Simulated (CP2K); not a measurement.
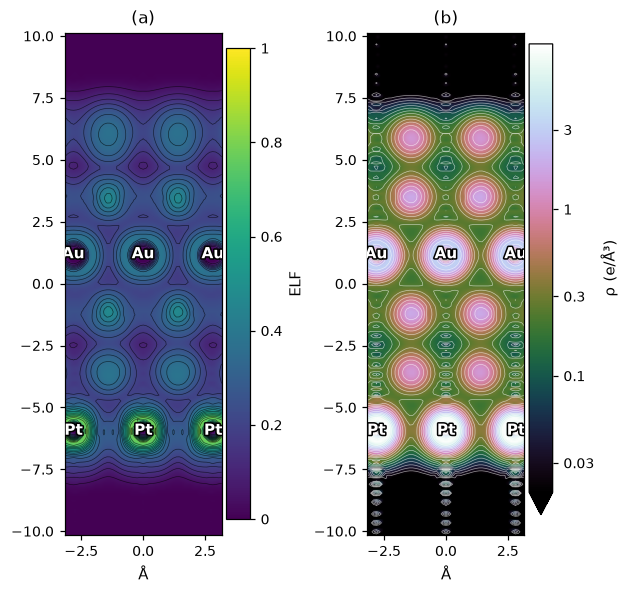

Figure 1: PtAu (slab). (a) ELF; (b) valence charge density (pseudo) on the (010) plane of the calculation cell, a cut from vacuum to vacuum.

Not relaxed (largest force 0.4 eV/Å).

These are results of CP2K 2026.2, Kohn-Sham DFT of a periodic cell, PBE, GTH-PBE with UZH-TZVP basis, not measurements.

In a pseudopotential calculation such maps are meaningful between the atoms, not at the nuclei.

Question: Describe what can be read from this map.

Answer: The section cuts through Pt and Au sites.
Atoms just off the plane (Au, 0.8 Å away and Pt, 0.8 Å away) can leave unmarked features too.
Pt–Pt (2.82 Å): the density is about 0.36 e/Å³ at the midpoint; the ELF is about 0.25 at the midpoint: no shared electron pair shows on this line.
Au–Au (2.82 Å): ρ is about 0.31 e/Å³ halfway; the ELF is about 0.20 at the midpoint (no localised pair shows between them).
The density dies away to nearly zero in the vacuum.
The features right at Pt lie inside the core regions, where the map follows smoothed inner orbitals and isn't to be read closely.

Timing: the CP2K run behind this needed 3.4 min (wall time) on 2 MPI ranks of Arm Neoverse V1. Command: `OMP_NUM_THREADS=1 mpirun -n 2 cp2k.psmp -i ptau_workfunction.inp -o ptau_workfunction.out`. The host was shared with other jobs.
